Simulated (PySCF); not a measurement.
C$_{2}$H$_{5}$I: single-point calculation

System: C$_{2}$H$_{5}$I, multiplicity 3.
Method: RPA (PBE)/def2-SVP, UKS, core potentials def2-svp (PySCF 2.14.0).

The geometry is that of the parent species in another charge or spin state. The geometry comes from this level: PBE0-D4/def2-TZVP.

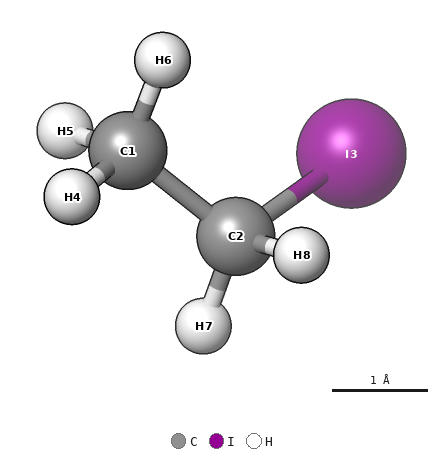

Fig. 1: The structure (ball-and-stick view, seen at a tilt; atoms are numbered from 1 in the order of the input). Bond lengths as drawn: C–C 1.51 Å, C–H 1.09 to 1.10 Å and C–I 2.15 Å.

### Input (run.py)
```python
from pyscf import gto, dft
from pyscf.gw.urpa import URPA

system = gto.Mole()
system.atom = [
    ('C', (-0.500190, 0.582180, -0.299820)),
    ('C', (0.252650, -0.633920, 0.174030)),
    ('I', (2.115470, -0.115950, 1.112190)),
    ('H', (-1.438760, 0.268350, -0.769010)),
    ('H', (0.074520, 1.146430, -1.035610)),
    ('H', (-0.741840, 1.250300, 0.527990)),
    ('H', (0.528870, -1.300840, -0.639770)),
    ('H', (-0.290720, -1.196550, 0.930020)),
]
system.basis = 'def2-svp'
system.verbose = 4
system.max_memory = 1860
system.spin = 2
system.ecp = {'I': 'def2-svp'}
system.build()

mf = dft.UKS(system, xc='pbe')
mf.grids.level = 5
mf.conv_tol = 1e-10
mf.kernel()
if not mf.converged:
    mf = mf.newton().run(mf.mo_coeff, mf.mo_occ)

rpa = URPA(mf, frozen=6)
rpa.kernel()
e_exx = mf.to_hf().energy_tot(mf.make_rdm1())
e_final = e_exx + rpa.e_corr
print('E(%s) = %.9f' % ('PBE', e_final))
```

Run on 1 thread of Arm Neoverse V2, 24 GiB of memory available, shared host.

Launch command:
```bash
OMP_NUM_THREADS=1 python run.py
```

### Output
```
PySCF version 2.14.0

[INPUT] num. atoms = 8
[INPUT] num. electrons = 42
[INPUT] charge = 0
[INPUT] spin (= nelec alpha-beta = 2S) = 2
[INPUT] symmetry False subgroup None
[INPUT] Mole.unit = angstrom
[INPUT] Symbol           X                Y                Z      unit          X                Y                Z       unit  Magmom
[INPUT]  1 C     -0.500190000000   0.582180000000  -0.299820000000 AA   -0.945222110246   1.100160755199  -0.566577686667 Bohr   0.0
[INPUT]  2 C      0.252650000000  -0.633920000000   0.174030000000 AA    0.477439305371  -1.197935184884   0.328869037458 Bohr   0.0
[INPUT]  3 I      2.115470000000  -0.115950000000   1.112190000000 AA    3.997658924734  -0.219113744143   2.101734498480 Bohr   0.0
[INPUT]  4 H     -1.438760000000   0.268350000000  -0.769010000000 AA   -2.718862358979   0.507108005527  -1.453218287052 Bohr   0.0
[INPUT]  5 H      0.074520000000   1.146430000000  -1.035610000000 AA    0.140822390803   2.166438720985  -1.957019271861 Bohr   0.0
[INPUT]  6 H     -0.741840000000   1.250300000000   0.527990000000 AA   -1.401874428247   2.362724573544   0.997756496509 Bohr   0.0
[INPUT]  7 H      0.528870000000  -1.300840000000  -0.639770000000 AA    0.999419455499  -2.458231331879  -1.208990082713 Bohr   0.0
[INPUT]  8 H     -0.290720000000  -1.196550000000   0.930020000000 AA   -0.549381178934  -2.261151794348   1.757483090368 Bohr   0.0

nuclear repulsion = 121.359122270649
number of shells = 37
number of NR pGTOs = 144
number of NR cGTOs = 79
basis = def2-svp
ecp = {'I': 'def2-svp'}

******** <class 'pyscf.dft.uks.UKS'> ********
method = UKS
initial guess = minao
damping factor = 0
level_shift factor = 0
DIIS = <class 'pyscf.scf.diis.CDIIS'>
diis_start_cycle = 1
diis_space = 8
diis_damp = 0
SCF conv_tol = 1e-10
SCF conv_tol_grad = None
SCF max_cycles = 50
direct_scf = True
direct_scf_tol = 1e-13
number electrons alpha = 22  beta = 20
XC library pyscf.dft.libxc version 7.0.0
    S. Lehtola, C. Steigemann, M. J.T. Oliveira, and M. A.L. Marques.,  SoftwareX 7, 1–5 (2018)
XC functionals = pbe
    J. P. Perdew, K. Burke, and M. Ernzerhof.,  Phys. Rev. Lett. 77, 3865 (1996)
    J. P. Perdew, K. Burke, and M. Ernzerhof.,  Phys. Rev. Lett. 78, 1396 (1997)
    J. P. Perdew, K. Burke, and M. Ernzerhof.,  Phys. Rev. Lett. 77, 3865 (1996)
    J. P. Perdew, K. Burke, and M. Ernzerhof.,  Phys. Rev. Lett. 78, 1396 (1997)
radial grids:
    Treutler-Ahlrichs [JCP 102, 346 (1995); DOI:10.1063/1.469408] (M4) radial grids

becke partition: Becke, JCP 88, 2547 (1988); DOI:10.1063/1.454033
pruning grids: <function nwchem_prune>
grids dens level: 5
symmetrized grids: False
atomic radii adjust function: <function treutler_atomic_radii_adjust>
small_rho_cutoff = 0
Set gradient conv threshold to 1e-05
tot grids = 250480
init E= -345.816571655879
  alpha nocc = 22  HOMO = -0.649967920368786  LUMO = -0.491269848242657
  beta  nocc = 20  HOMO = -0.742244773888833  LUMO = -0.698144754276013

WARN: HOMO -0.649967920368786 >= LUMO -0.698144754276013

cycle= 1 E= -373.849780235533  delta_E=  -28  |g|=  2.5  |ddm|= 6.43
  alpha nocc = 22  HOMO = 0.00962302073869026  LUMO = 0.116495911497584
  beta  nocc = 20  HOMO = -0.0743982637997025  LUMO = -0.0282530207653604

WARN: HOMO 0.00962302073869026 >= LUMO -0.0282530207653604

cycle= 2 E= -361.810195308381  delta_E=   12  |g|= 3.81  |ddm|= 25.2
  alpha nocc = 22  HOMO = -0.0405845885380707  LUMO = 0.0572676007254689
  beta  nocc = 20  HOMO = -0.102914462511423  LUMO = -0.0390015821170238
  HOMO = -0.0405845885381  LUMO = -0.039001582117  gap/eV = 0.04308
cycle= 3 E= -374.514357000467  delta_E= -12.7  |g|= 1.41  |ddm|=   24
  alpha nocc = 22  HOMO = -0.0673171342159584  LUMO = -0.0173835423004842
  beta  nocc = 20  HOMO = -0.208666546793031  LUMO = -0.202903164218402

WARN: HOMO -0.0673171342159584 >= LUMO -0.202903164218402

cycle= 4 E= -375.807012239746  delta_E= -1.29  |g|= 1.03  |ddm|= 7.34
  alpha nocc = 22  HOMO = -0.0409802809955355  LUMO = 0.0250504361833617

WARN: beta  nocc = 20  HOMO -0.186611641999356 >= LUMO -0.186572149694372

WARN: HOMO -0.0409802809955355 >= LUMO -0.186572149694372

cycle= 5 E= -376.49540537654  delta_E= -0.688  |g|= 0.28  |ddm|= 5.65
  alpha nocc = 22  HOMO = -0.0372827089641401  LUMO = 0.0656538281852761
  beta  nocc = 20  HOMO = -0.244517833439114  LUMO = -0.239378365854717

WARN: HOMO -0.0372827089641401 >= LUMO -0.239378365854717

cycle= 6 E= -376.501945926944  delta_E= -0.00654  |g|= 0.305  |ddm|= 1.76
  alpha nocc = 22  HOMO = -0.0671643096187449  LUMO = 0.0472691499063274

WARN: beta  nocc = 20  HOMO -0.231994424323521 >= LUMO -0.231440545542729

WARN: HOMO -0.0671643096187449 >= LUMO -0.231440545542729

cycle= 7 E= -376.560509706831  delta_E= -0.0586  |g|= 0.0857  |ddm|= 0.919
  alpha nocc = 22  HOMO = -0.0587754131311193  LUMO = 0.0530110088860738

WARN: beta  nocc = 20  HOMO -0.227969693012538 >= LUMO -0.227009360224894

WARN: HOMO -0.0587754131311193 >= LUMO -0.227009360224894

cycle= 8 E= -376.565114722769  delta_E= -0.00461  |g|= 0.0175  |ddm|= 0.148
  alpha nocc = 22  HOMO = -0.062988155089883  LUMO = 0.054108587139897
  beta  nocc = 20  HOMO = -0.232880527556937  LUMO = -0.231593746901882

WARN: HOMO -0.062988155089883 >= LUMO -0.231593746901882

cycle= 9 E= -376.565381719404  delta_E= -0.000267  |g|= 0.00501  |ddm|= 0.0859
  alpha nocc = 22  HOMO = -0.0630465149715871  LUMO = 0.0541321014140905
  beta  nocc = 20  HOMO = -0.232673046306128  LUMO = -0.23149934343544

WARN: HOMO -0.0630465149715871 >= LUMO -0.23149934343544

cycle= 10 E= -376.565398711286  delta_E= -1.7e-05  |g|= 0.00156  |ddm|= 0.0172
  alpha nocc = 22  HOMO = -0.06326074846368  LUMO = 0.0542059524556802
  beta  nocc = 20  HOMO = -0.232891458556117  LUMO = -0.231694094393886

WARN: HOMO -0.06326074846368 >= LUMO -0.231694094393886

cycle= 11 E= -376.565394404166  delta_E= 4.31e-06  |g|= 0.00227  |ddm|= 0.0421
  alpha nocc = 22  HOMO = -0.063284746866783  LUMO = 0.0542247505241455
  beta  nocc = 20  HOMO = -0.232917873181522  LUMO = -0.231723277119331

WARN: HOMO -0.063284746866783 >= LUMO -0.231723277119331

cycle= 12 E= -376.565400370741  delta_E= -5.97e-06  |g|= 0.000532  |ddm|= 0.04
  alpha nocc = 22  HOMO = -0.0632809914294352  LUMO = 0.0542318132678012
  beta  nocc = 20  HOMO = -0.232912116194691  LUMO = -0.231729590344493

WARN: HOMO -0.0632809914294352 >= LUMO -0.231729590344493

cycle= 13 E= -376.565400681182  delta_E= -3.1e-07  |g|= 9.51e-05  |ddm|= 0.00737
  alpha nocc = 22  HOMO = -0.0632797523667321  LUMO = 0.0542264194578586
  beta  nocc = 20  HOMO = -0.232908201581604  LUMO = -0.231729763680632

WARN: HOMO -0.0632797523667321 >= LUMO -0.231729763680632

cycle= 14 E= -376.565400688102  delta_E= -6.92e-09  |g|= 1.83e-05  |ddm|= 0.00037
  alpha nocc = 22  HOMO = -0.0632805997465304  LUMO = 0.0542253401129713
  beta  nocc = 20  HOMO = -0.232908020665229  LUMO = -0.231729613814617

WARN: HOMO -0.0632805997465304 >= LUMO -0.231729613814617

cycle= 15 E= -376.565400688364  delta_E= -2.62e-10  |g|= 4.85e-06  |ddm|= 5.87e-05
  alpha nocc = 22  HOMO = -0.0632804881863365  LUMO = 0.0542258743314825
  beta  nocc = 20  HOMO = -0.232908109476446  LUMO = -0.231729330513823

WARN: HOMO -0.0632804881863365 >= LUMO -0.231729330513823

cycle= 16 E= -376.565400688378  delta_E= -1.35e-11  |g|= 1.39e-06  |ddm|= 1.5e-05
  alpha nocc = 22  HOMO = -0.0632808639230209  LUMO = 0.054225701450159
  beta  nocc = 20  HOMO = -0.232908266173572  LUMO = -0.231729417614815
```

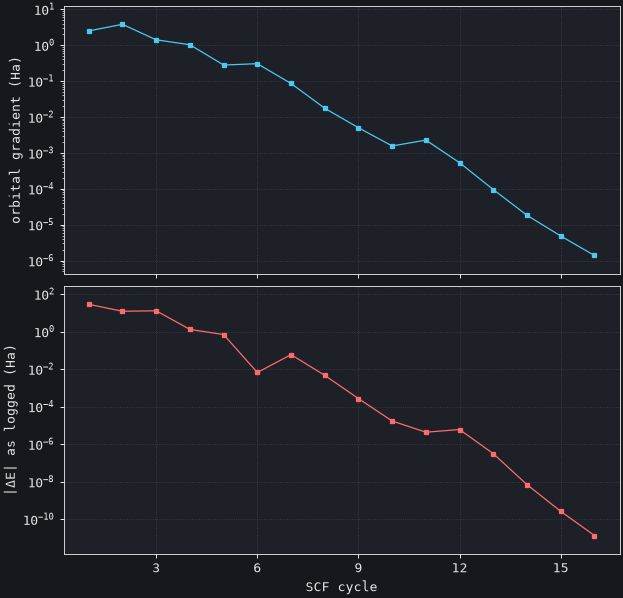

Fig. 2: Convergence of the self-consistent field: orbital gradient and size of the energy change against the SCF cycle. The residual falls almost steadily, with no more than small rises.

```
WARN: HOMO -0.0632808639230209 >= LUMO -0.231729417614815

Extra cycle  E= -376.56540068837  delta_E= 7.9e-12  |g|= 2.73e-06  |ddm|= 3.79e-05
converged SCF energy = -376.56540068837  <S^2> = 2.0023167  2S+1 = 3.0015441
ETB for I: l = 0, exps = 0.22455219214 * 2^n , n = 0..11
ETB for I: l = 1, exps = 0.22361929635531277 * 2^n , n = 0..9
ETB for I: l = 2, exps = 0.22269027626 * 2^n , n = 0..10
ETB for I: l = 3, exps = 0.3709751888316522 * 2^n , n = 0..7
ETB for I: l = 4, exps = 0.618 * 2^n , n = 0..7
ETB for H: l = 0, exps = 0.24389924 * 2^n , n = 0..6
ETB for H: l = 1, exps = 0.6246909507908691 * 2^n , n = 0..3
ETB for H: l = 2, exps = 1.6 * 2^n , n = 0..0
ETB for C: l = 0, exps = 0.26180365336 * 2^n , n = 0..13
ETB for C: l = 1, exps = 0.28275002646415065 * 2^n , n = 0..9
ETB for C: l = 2, exps = 0.3053722759 * 2^n , n = 0..7
ETB for C: l = 3, exps = 0.6989961669708926 * 2^n , n = 0..3
ETB for C: l = 4, exps = 1.6 * 2^n , n = 0..0

WARN: Even tempered Gaussians are generated as DF auxbasis for  I

******** <class 'pyscf.gw.urpa.URPA'> ********
nocc = (np.int64(16), np.int64(14)), nmo = (73, 73)
frozen orbitals 6
mem_avail = 1605.06  mem_blk = 0.05  auxlen = 391

******** <class 'pyscf.df.df.DF'> ********
auxbasis = auxmol.basis = {'I': [[0, [np.float64(459.88288950272), 1]], [0, [np.float64(229.94144475136), 1]], [0, [np.float64(114.97072237568), 1]], [0, [np.float64(57.48536118784), 1]], [0, [np.float64(28.74268059392), 1]], [0, [np.float64(14.37134029696), 1]], [0, [np.float64(7.18567014848), 1]], [0, [np.float64(3.59283507424), 1]], [0, [np.float64(1.79641753712), 1]], [0, [np.float64(0.89820876856), 1]], [0, [np.float64(0.44910438428), 1]], [0, [np.float64(0.22455219214), 1]], [1, [np.float64(114.49307973392014), 1]], [1, [np.float64(57.24653986696007), 1]], [1, [np.float64(28.623269933480035), 1]], [1, [np.float64(14.311634966740018), 1]], [1, [np.float64(7.155817483370009), 1]], [1, [np.float64(3.5779087416850044), 1]], [1, [np.float64(1.7889543708425022), 1]], [1, [np.float64(0.8944771854212511), 1]], [1, [np.float64(0.44723859271062555), 1]], [1, [np.float64(0.22361929635531277), 1]], [2, [np.float64(228.03484289024), 1]], [2, [np.float64(114.01742144512), 1]], [2, [np.float64(57.00871072256), 1]], [2, [np.float64(28.50435536128), 1]], [2, [np.float64(14.25217768064), 1]], [2, [np.float64(7.12608884032), 1]], [2, [np.float64(3.56304442016), 1]], [2, [np.float64(1.78152221008), 1]], [2, [np.float64(0.89076110504), 1]], [2, [np.float64(0.44538055252), 1]], [2, [np.float64(0.22269027626), 1]], [3, [np.float64(47.48482417045148), 1]], [3, [np.float64(23.74241208522574), 1]], [3, [np.float64(11.87120604261287), 1]], [3, [np.float64(5.935603021306435), 1]], [3, [np.float64(2.9678015106532176), 1]], [3, [np.float64(1.4839007553266088), 1]], [3, [np.float64(0.7419503776633044), 1]], [3, [np.float64(0.3709751888316522), 1]], [4, [np.float64(79.104), 1]], [4, [np.float64(39.552), 1]], [4, [np.float64(19.776), 1]], [4, [np.float64(9.888), 1]], [4, [np.float64(4.944), 1]], [4, [np.float64(2.472), 1]], [4, [np.float64(1.236), 1]], [4, [np.float64(0.618), 1]]], 'H': 'def2-svp-ri', 'C': 'def2-svp-ri'}
Lowest orbital energy difference: ( 1.1090e-01,  1.1788e-03)
E(URPA) = -375.733719840077  E_corr = -0.68072902361775  E_hf = -375.052990816459
E(PBE) = -375.732608291
```

### Summary

```tsv
quantity	value
outcome	converged
total energy	−375.732608 hartree
SCF energy	−376.565401 hartree
correlation energy	−0.680729 hartree
basis functions	79
⟨S²⟩	2.002
wall time	37 s
peak memory	0.42 GiB
```

The record of the run, not the program, notes: logged alpha LUMO and gap are faulty.
